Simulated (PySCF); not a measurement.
# C₄H₁₂Ge: fields and orbitals

Aim: take C₄H₁₂Ge and see where an electron leaves and enters, analyse its density (charges, bond critical points, surface potential), compute its lowest excited states, localise its valence orbitals and measure its response to a uniform field.

Method: levels as typed in each script, gas phase, geometry from GFN2-xTB; program: PySCF 2.14.0.

### Step 1. The system as given

SMILES `C[Ge](C)(C)C`, 17 atoms, charge 0, spin multiplicity 1.

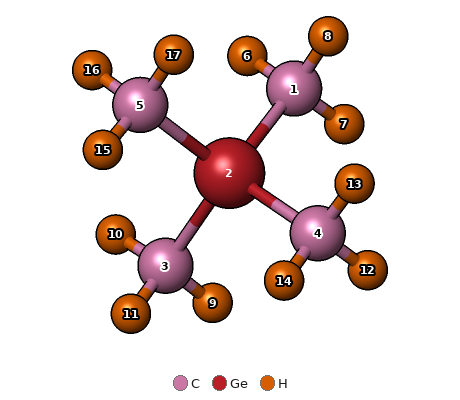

The structure; carbon pink, germanium red, hydrogen orange; atoms are numbered from 1 in the order of the file.

Geometry (Å):

```
C     0.9821    1.0868   -1.3421
Ge   -0.0003   -0.0001    0.0005
C    -1.0314   -1.4254   -0.9241
C     1.2974   -0.8297    1.2562
C    -1.2498    1.1681    1.0123
H     0.2949    1.5317   -2.0563
H     1.6874    0.4721   -1.8949
H     1.5345    1.8875   -0.8627
H    -0.3718   -2.0637   -1.5054
H    -1.7630   -0.9944   -1.6022
H    -1.5583   -2.0478   -0.2092
H     2.0005   -1.4623    0.7232
H     1.8876   -0.0672    1.7597
H     0.7853   -1.4402    1.9937
H    -1.8159    0.5934    1.7370
H    -1.9539    1.6526    0.3417
H    -0.7067    1.9442    1.5448
```

### Step 2. Removing and adding an electron (BLYP/def2-svp)

Input file input.py:

```python
import numpy as np
from pyscf import gto, scf, dft
from pyscf.scf import atom_ks, atom_hf
from scipy.linalg import block_diag

def solve(mol, dm0=None, hcore=None):
    mf = (dft.UKS if mol.spin else dft.RKS)(mol, xc='blyp')
    mf.grids.level = 3
    mf = mf.density_fit(auxbasis='def2-universal-jkfit')
    mf.conv_tol, mf.max_cycle = 1e-8, 80
    if hcore is not None:
        mf.get_hcore = lambda *args: hcore
    mf.kernel(dm0)
    if not mf.converged:
        mf = mf.newton().run(mf.mo_coeff, mf.mo_occ, max_cycle=30)
    assert mf.converged, 'SCF not converged'
    return mf

mol = gto.M(atom='''
C      0.98214     1.08682    -1.34211
Ge    -0.00034    -0.00014     0.00052
C     -1.03139    -1.42542    -0.92407
C      1.29738    -0.82973     1.25615
C     -1.24977     1.16808     1.01232
H      0.29491     1.53171    -2.05633
H      1.68742     0.47209    -1.89486
H      1.53453     1.88748    -0.86272
H     -0.37183    -2.06369    -1.50536
H     -1.76295    -0.99443    -1.60224
H     -1.55827    -2.04779    -0.20920
H      2.00051    -1.46225     0.72321
H      1.88762    -0.06716     1.75970
H      0.78534    -1.44024     1.99374
H     -1.81593     0.59343     1.73705
H     -1.95391     1.65263     0.34171
H     -0.70670     1.94423     1.54478
''', basis='def2-svp', charge=0, spin=0, verbose=4)
mf = solve(mol)
out = dict(e0=mf.e_tot, dm0=mf.make_rdm1(), c=mf.mo_coeff, occ=mf.mo_occ, eps=mf.mo_energy)
for name, dq, spin in [('cation', 1, 1), ('anion', -1, 1)]:
    ion = mol.copy().set(charge=mol.charge + dq, spin=spin).build()
    mi = solve(ion)
    if spin and dq > 0 and mol.nao < 130:
        c, _, stable, _ = mi.stability(return_status=True)
        if not stable:
            mi = solve(ion, mi.make_rdm1(c, mi.mo_occ))
    print(name, 'vertical energy change / eV', (mi.e_tot - mf.e_tot) * 27.211386)
    out.update({'e_' + name: mi.e_tot, 'dm_' + name: mi.make_rdm1(), 's2_' + name: mi.spin_square()[0], 'eps_' + name: mi.mo_energy, 'occ_' + name: mi.mo_occ})
# spherically averaged free atoms, for the promolecule
atm = atom_ks.get_atm_nrks(mol, xc='blyp')
pro = block_diag(*[(atm[a[0]][2] * atm[a[0]][3]) @ atm[a[0]][2].T for a in mol._atom])
np.savez('result.npz', pro=pro, **out)
```

Run with:

```
$ OMP_NUM_THREADS=1 python input.py
```

What it wrote:

```text
[ENV] PYSCF_TMPDIR <dir>
[ENV] PYSCF_MAX_MEMORY 1650
[INPUT] verbose = 4
[INPUT] num. atoms = 17
[INPUT] num. electrons = 68
[INPUT] charge = 0
[INPUT] spin (= nelec alpha-beta = 2S) = 0
[INPUT] symmetry False subgroup None
[INPUT] Mole.unit = angstrom
[INPUT] Symbol           X                Y                Z      unit          X                Y                Z       unit  Magmom
[INPUT]  1 C      0.982140000000   1.086820000000  -1.342110000000 AA    1.855975615980   2.053792146700  -2.536220329040 Bohr   0.0
[INPUT]  2 Ge    -0.000340000000  -0.000140000000   0.000520000000 AA   -0.000642506882  -0.000264561657   0.000982657585 Bohr   0.0
[INPUT]  3 C     -1.031390000000  -1.425420000000  -0.924070000000 AA   -1.949044627615  -2.693653412478  -1.746239219927 Bohr   0.0
[INPUT]  4 C      1.297380000000  -0.829730000000   1.256150000000 AA    2.451692879488  -1.567962457335   2.373779471372 Bohr   0.0
[INPUT]  5 C     -1.249770000000   1.168080000000   1.012320000000 AA   -2.361723018698   2.207351291582   1.913007550420 Bohr   0.0
[INPUT]  6 H      0.294910000000   1.531710000000  -2.056330000000 AA    0.557299131395   2.894512402258  -3.885900521727 Bohr   0.0
[INPUT]  7 H      1.687420000000   0.472090000000  -1.894860000000 AA    3.188761657114   0.892120806146  -3.580766444393 Bohr   0.0
[INPUT]  8 H      1.534530000000   1.887480000000  -0.862720000000 AA    2.899841429929   3.566820265594  -1.630304522185 Bohr   0.0
[INPUT]  9 H     -0.371830000000  -2.063690000000  -1.505360000000 AA   -0.702656864897  -3.899808906004  -2.844718118875 Bohr   0.0
[INPUT] 10 H     -1.762950000000  -0.994430000000  -1.602240000000 AA   -3.331492671302  -1.879200350051  -3.027794785823 Bohr   0.0
[INPUT] 11 H     -1.558270000000  -2.047790000000  -0.209200000000 AA   -2.944703528126  -3.869762260623  -0.395330705259 Bohr   0.0
[INPUT] 12 H      2.000510000000  -1.462250000000   0.723210000000 AA    3.780416009454  -2.763252025645   1.366668830547 Bohr   0.0
[INPUT] 13 H      1.887620000000  -0.067160000000   1.759700000000 AA    3.567084827252  -0.126914006526   3.325351061397 Bohr   0.0
[INPUT] 14 H      0.785340000000  -1.440240000000   1.993740000000 AA    1.484077514666  -2.721659153644   3.767622563590 Bohr   0.0
[INPUT] 15 H     -1.815930000000   0.593430000000   1.737050000000 AA   -3.431610361381   1.121420174101   3.282548764676 Bohr   0.0
[INPUT] 16 H     -1.953910000000   1.652630000000   0.341710000000 AA   -3.692354772049   3.123018085240   0.645738314025 Bohr   0.0
[INPUT] 17 H     -0.706700000000   1.944230000000   1.544780000000 AA   -1.335469452230   3.674062223163   2.919211122706 Bohr   0.0

nuclear repulsion = 395.483500825279
number of shells = 72
number of NR pGTOs = 254
number of NR cGTOs = 148
basis = def2-svp
ecp = {}

******** <class 'pyscf.df.df_jk.DFRKS'> ********
method = DFRKS
initial guess = minao
damping factor = 0
level_shift factor = 0
DIIS = <class 'pyscf.scf.diis.CDIIS'>
diis_start_cycle = 1
diis_space = 8
diis_damp = 0
SCF conv_tol = 1e-08
SCF conv_tol_grad = None
SCF max_cycles = 80
direct_scf = False
XC library pyscf.dft.libxc version 7.0.0
    S. Lehtola, C. Steigemann, M. J.T. Oliveira, and M. A.L. Marques.,  SoftwareX 7, 1–5 (2018)
XC functionals = blyp
    A. D. Becke.,  Phys. Rev. A 38, 3098 (1988)
    C. Lee, W. Yang, and R. G. Parr.,  Phys. Rev. B 37, 785 (1988)
    B. Miehlich, A. Savin, H. Stoll, and H. Preuss.,  Chem. Phys. Lett. 157, 200 (1989)
radial grids:
    Treutler-Ahlrichs [JCP 102, 346 (1995); DOI:10.1063/1.469408] (M4) radial grids

becke partition: Becke, JCP 88, 2547 (1988); DOI:10.1063/1.454033
pruning grids: <function nwchem_prune at 0x7a027fe57600>
grids dens level: 3
symmetrized grids: False
atomic radii adjust function: <function treutler_atomic_radii_adjust at 0x7a027fe57ba0>
small_rho_cutoff = 0
Set gradient conv threshold to 0.0001
Initial guess from minao.
tot grids = 194808
init E= -2235.38699104817
[... the frontier-level lines of each cycle are left out ...]
cycle= 1 E= -2236.0171286978  delta_E= -0.63  |g|= 0.959  |ddm|= 3.97
cycle= 2 E= -2235.72842926997  delta_E= 0.289  |g|= 1.44  |ddm|= 2.26
cycle= 3 E= -2236.22004661255  delta_E= -0.492  |g|= 0.0279  |ddm|= 1.45
cycle= 4 E= -2236.22024170085  delta_E= -0.000195  |g|= 0.0114  |ddm|= 0.058
cycle= 5 E= -2236.22028540167  delta_E= -4.37e-05  |g|= 0.00321  |ddm|= 0.0219
cycle= 6 E= -2236.22028761592  delta_E= -2.21e-06  |g|= 0.000753  |ddm|= 0.00362
cycle= 7 E= -2236.22028768648  delta_E= -7.06e-08  |g|= 0.000179  |ddm|= 0.000801
cycle= 8 E= -2236.2202876923  delta_E= -5.82e-09  |g|= 9.93e-05  |ddm|= 0.000273
Extra cycle  E= -2236.22028768628  delta_E= 6.02e-09  |g|= 0.000179  |ddm|= 0.000287
converged SCF energy = -2236.22028768628

******** <class 'pyscf.df.df_jk.DFUKS'> ********
method = DFUKS
initial guess = minao
damping factor = 0
level_shift factor = 0
DIIS = <class 'pyscf.scf.diis.CDIIS'>
diis_start_cycle = 1
diis_space = 8
diis_damp = 0
SCF conv_tol = 1e-08
SCF conv_tol_grad = None
SCF max_cycles = 80
direct_scf = False
number electrons alpha = 34  beta = 33
XC library pyscf.dft.libxc version 7.0.0
    S. Lehtola, C. Steigemann, M. J.T. Oliveira, and M. A.L. Marques.,  SoftwareX 7, 1–5 (2018)
XC functionals = blyp
    A. D. Becke.,  Phys. Rev. A 38, 3098 (1988)
    C. Lee, W. Yang, and R. G. Parr.,  Phys. Rev. B 37, 785 (1988)
    B. Miehlich, A. Savin, H. Stoll, and H. Preuss.,  Chem. Phys. Lett. 157, 200 (1989)
radial grids:
    Treutler-Ahlrichs [JCP 102, 346 (1995); DOI:10.1063/1.469408] (M4) radial grids

becke partition: Becke, JCP 88, 2547 (1988); DOI:10.1063/1.454033
pruning grids: <function nwchem_prune at 0x7a027fe57600>
grids dens level: 3
symmetrized grids: False
atomic radii adjust function: <function treutler_atomic_radii_adjust at 0x7a027fe57ba0>
small_rho_cutoff = 0
Set gradient conv threshold to 0.0001
tot grids = 194808
init E= -2235.38699104817



cycle= 1 E= -2235.73422231856  delta_E= -0.347  |g|= 0.602  |ddm|=  2.8
cycle= 2 E= -2235.5051133268  delta_E= 0.229  |g|= 0.926  |ddm|= 1.53
cycle= 3 E= -2235.82553166486  delta_E= -0.32  |g|= 0.261  |ddm|= 1.25
cycle= 4 E= -2235.8408162678  delta_E= -0.0153  |g|= 0.206  |ddm|= 0.885
cycle= 5 E= -2235.8388398403  delta_E= 0.00198  |g|= 0.215  |ddm|= 0.785
cycle= 6 E= -2235.84794428113  delta_E= -0.0091  |g|= 0.174  |ddm|= 0.873
cycle= 7 E= -2235.84686733998  delta_E= 0.00108  |g|= 0.178  |ddm|= 0.731
...
cycle= 1 E= -2235.86225839813  delta_E= -0.475  |g|= 0.731  |ddm|= 7.97
cycle= 2 E= -2235.46601838025  delta_E= 0.396  |g|= 1.13  |ddm|= 6.93
cycle= 3 E= -2236.1257723719  delta_E= -0.66  |g|= 0.03  |ddm|= 3.02
cycle= 4 E= -2236.12598080379  delta_E= -0.000208  |g|= 0.0229  |ddm|= 0.159
cycle= 5 E= -2236.12613598672  delta_E= -0.000155  |g|= 0.0027  |ddm|= 0.083
cycle= 6 E= -2236.12613759029  delta_E= -1.6e-06  |g|= 0.00182  |ddm|= 0.0592
cycle= 7 E= -2236.12613966455  delta_E= -2.07e-06  |g|= 0.000692  |ddm|= 0.0383
cycle= 8 E= -2236.12613997863  delta_E= -3.14e-07  |g|= 7.15e-05  |ddm|= 0.0104
cycle= 9 E= -2236.12613998319  delta_E= -4.57e-09  |g|= 1.37e-05  |ddm|= 0.00122
Extra cycle  E= -2236.126139983  delta_E= 1.96e-10  |g|= 2.22e-05  |ddm|= 0.000731
converged SCF energy = -2236.126139983  <S^2> = 0.75020992  2S+1 = 2.0002099
anion vertical energy change / eV 2.5618894950951137
Spherically averaged atomic KS for {'C', 'H', 'Ge'}

******** <class 'pyscf.scf.atom_ks.AtomSphAverageRKS'> ********
method = AtomSphAverageRKS
initial guess = vsap
damping factor = 0
level_shift factor = 0
diis_start_cycle = 1
diis_space = 12
SCF conv_tol = 1e-09
SCF conv_tol_grad = None
SCF max_cycles = 50
direct_scf = True
direct_scf_tol = 1e-13
XC library pyscf.dft.libxc version 7.0.0
    S. Lehtola, C. Steigemann, M. J.T. Oliveira, and M. A.L. Marques.,  SoftwareX 7, 1–5 (2018)
XC functionals = blyp
    A. D. Becke.,  Phys. Rev. A 38, 3098 (1988)
    C. Lee, W. Yang, and R. G. Parr.,  Phys. Rev. B 37, 785 (1988)
    B. Miehlich, A. Savin, H. Stoll, and H. Preuss.,  Chem. Phys. Lett. 157, 200 (1989)
radial grids:
    Treutler-Ahlrichs [JCP 102, 346 (1995); DOI:10.1063/1.469408] (M4) radial grids

becke partition: Becke, JCP 88, 2547 (1988); DOI:10.1063/1.454033
pruning grids: <function nwchem_prune at 0x7a027fe57600>
grids dens level: 3
symmetrized grids: False
atomic radii adjust function: <function treutler_atomic_radii_adjust at 0x7a027fe57ba0>
User specified grid scheme (100, 434)
small_rho_cutoff = 0
Set gradient conv threshold to 3.16228e-05
tot grids = 24752
init E= 357.761218022291
cycle= 1 E= 357.746435543064  delta_E= -0.0148  |g|=    0  |ddm|= 0.695
cycle= 2 E= 357.740194566327  delta_E= -0.00624  |g|=    0  |ddm|= 0.468
cycle= 3 E= 357.733470696457  delta_E= -0.00672  |g|=    0  |ddm|= 0.232
cycle= 4 E= 357.73334300092  delta_E= -0.000128  |g|=    0  |ddm|= 0.0653
cycle= 5 E= 357.733212763196  delta_E= -0.00013  |g|=    0  |ddm|= 0.0326
cycle= 6 E= 357.733210183216  delta_E= -2.58e-06  |g|=    0  |ddm|= 0.00925
cycle= 7 E= 357.733207577528  delta_E= -2.61e-06  |g|=    0  |ddm|= 0.00462
cycle= 8 E= 357.733207525377  delta_E= -5.22e-08  |g|=    0  |ddm|= 0.00131
cycle= 9 E= 357.733207472781  delta_E= -5.26e-08  |g|=    0  |ddm|= 0.000657
cycle= 10 E= 357.733207471727  delta_E= -1.05e-09  |g|=    0  |ddm|= 0.000187
cycle= 11 E= 357.733207470639  delta_E= -1.09e-09  |g|=    0  |ddm|= 6.79e-05
cycle= 12 E= 357.733207470623  delta_E= -1.6e-11  |g|=    0  |ddm|= 6.41e-06
Extra cycle  E= 357.733207470621  delta_E= -1.25e-12  |g|=    0  |ddm|= 6.3e-06
Atomic HF for atom  C  converged. SCF energy = 357.733207470621

******** <class 'pyscf.scf.atom_ks.AtomSphAverageRKS'> ********
method = AtomSphAverageRKS
initial guess = vsap
damping factor = 0
level_shift factor = 0
diis_start_cycle = 1
diis_space = 12
SCF conv_tol = 1e-09
SCF conv_tol_grad = None
SCF max_cycles = 50
direct_scf = True
direct_scf_tol = 1e-13
XC library pyscf.dft.libxc version 7.0.0
    S. Lehtola, C. Steigemann, M. J.T. Oliveira, and M. A.L. Marques.,  SoftwareX 7, 1–5 (2018)
XC functionals = blyp
    A. D. Becke.,  Phys. Rev. A 38, 3098 (1988)
    C. Lee, W. Yang, and R. G. Parr.,  Phys. Rev. B 37, 785 (1988)
    B. Miehlich, A. Savin, H. Stoll, and H. Preuss.,  Chem. Phys. Lett. 157, 200 (1989)
radial grids:
    Treutler-Ahlrichs [JCP 102, 346 (1995); DOI:10.1063/1.469408] (M4) radial grids

becke partition: Becke, JCP 88, 2547 (1988); DOI:10.1063/1.454033
pruning grids: <function nwchem_prune at 0x7a027fe57600>
grids dens level: 3
symmetrized grids: False
atomic radii adjust function: <function treutler_atomic_radii_adjust at 0x7a027fe57ba0>
User specified grid scheme (100, 434)
small_rho_cutoff = 0
Set gradient conv threshold to 3.16228e-05
tot grids = 22928
init E= -1681.19489526938
cycle= 1 E= -1681.18668624097  delta_E= 0.00821  |g|=    0  |ddm|= 0.391
cycle= 2 E= -1681.16669883755  delta_E= 0.02  |g|=    0  |ddm|= 0.594
cycle= 3 E= -1681.21387554924  delta_E= -0.0472  |g|=    0  |ddm|= 0.312
cycle= 4 E= -1681.21355851879  delta_E= 0.000317  |g|=    0  |ddm|= 0.0804
cycle= 5 E= -1681.2144407575  delta_E= -0.000882  |g|=    0  |ddm|= 0.0444
cycle= 6 E= -1681.2144358737  delta_E= 4.88e-06  |g|=    0  |ddm|= 0.00932
cycle= 7 E= -1681.21444935067  delta_E= -1.35e-05  |g|=    0  |ddm|= 0.00536
cycle= 8 E= -1681.2144492824  delta_E= 6.83e-08  |g|=    0  |ddm|= 0.00102
cycle= 9 E= -1681.21444947851  delta_E= -1.96e-07  |g|=    0  |ddm|= 0.000634
cycle= 10 E= -1681.21444947778  delta_E= 7.38e-10  |g|=    0  |ddm|= 9.53e-05
Extra cycle  E= -1681.21444947641  delta_E= 1.36e-09  |g|=    0  |ddm|= 0.000162
Atomic HF for atom  Ge  converged. SCF energy = -1681.21444947641

******** <class 'pyscf.scf.atom_ks.AtomSphAverageRKS'> ********
method = AtomSphAverageRKS
initial guess = vsap
damping factor = 0
level_shift factor = 0
diis_start_cycle = 1
diis_space = 12
SCF conv_tol = 1e-09
SCF conv_tol_grad = None
SCF max_cycles = 50
direct_scf = True
direct_scf_tol = 1e-13
XC library pyscf.dft.libxc version 7.0.0
    S. Lehtola, C. Steigemann, M. J.T. Oliveira, and M. A.L. Marques.,  SoftwareX 7, 1–5 (2018)
XC functionals = blyp
    A. D. Becke.,  Phys. Rev. A 38, 3098 (1988)
    C. Lee, W. Yang, and R. G. Parr.,  Phys. Rev. B 37, 785 (1988)
    B. Miehlich, A. Savin, H. Stoll, and H. Preuss.,  Chem. Phys. Lett. 157, 200 (1989)
radial grids:
    Treutler-Ahlrichs [JCP 102, 346 (1995); DOI:10.1063/1.469408] (M4) radial grids

becke partition: Becke, JCP 88, 2547 (1988); DOI:10.1063/1.454033
pruning grids: <function nwchem_prune at 0x7a027fe57600>
grids dens level: 3
symmetrized grids: False
atomic radii adjust function: <function treutler_atomic_radii_adjust at 0x7a027fe57ba0>
User specified grid scheme (100, 434)
small_rho_cutoff = 0
Set gradient conv threshold to 3.16228e-05
tot grids = 26240
init E= 395.034309965863
cycle= 1 E= 395.023449092228  delta_E= -0.0109  |g|=    0  |ddm|= 0.278
cycle= 2 E= 395.023152410563  delta_E= -0.000297  |g|=    0  |ddm|= 0.0464
cycle= 3 E= 395.023142049386  delta_E= -1.04e-05  |g|=    0  |ddm|= 0.00864
cycle= 4 E= 395.023141698515  delta_E= -3.51e-07  |g|=    0  |ddm|= 0.00159
cycle= 5 E= 395.023141686561  delta_E= -1.2e-08  |g|=    0  |ddm|= 0.000294
cycle= 6 E= 395.023141686154  delta_E= -4.07e-10  |g|=    0  |ddm|= 5.42e-05
Extra cycle  E= 395.02314168614  delta_E= -1.39e-11  |g|=    0  |ddm|= 9.99e-06
Atomic HF for atom  H  converged. SCF energy = 395.02314168614
```

It took 82 s on 1 thread of AMD EPYC 9R45 (Zen 5), shared host; peak memory 0.79 GiB.

The free atoms at the end serve only for the promolecule density; their printed energies are not used.

### Step 3. Post-processing

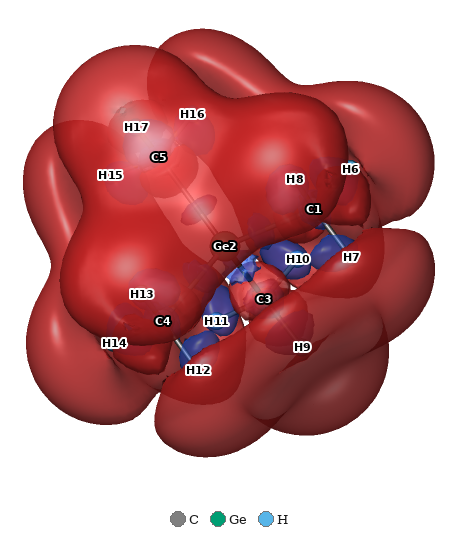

Fukui function f⁺ = ρ(N+1) − ρ(N) at fixed geometry, surfaces at ±0.004 e/Å³ (red positive, blue negative).

*Which sites does the map favour for nucleophilic attack?*

f⁺ (Hirshfeld-condensed), largest first: Ge2 (0.07), H6, H7, H8, H9, H10, H11, H12, H13, H14, H15, H16 and H17 (0.06 each) and C1, C3, C4 and C5 (0.04 each); the vertical electron affinity is −2.56 eV (negative: the extra electron isn't bound in the gas phase and is held by the finite basis). Orbital relaxation makes it negative in places (0.07 e in all).

```csv
atom,f⁺,charge
C1,+0.04,−0.18
Ge2,+0.07,+0.40
C3,+0.04,−0.18
C4,+0.04,−0.18
C5,+0.04,−0.18
H6,+0.06,+0.03
H7,+0.06,+0.03
H8,+0.06,+0.03
H9,+0.06,+0.03
H10,+0.06,+0.03
H11,+0.06,+0.03
H12,+0.06,+0.03
H13,+0.06,+0.03
H14,+0.06,+0.03
H15,+0.06,+0.03
H16,+0.06,+0.03
H17,+0.06,+0.03
```

(Part 1 of 4 ends here.)
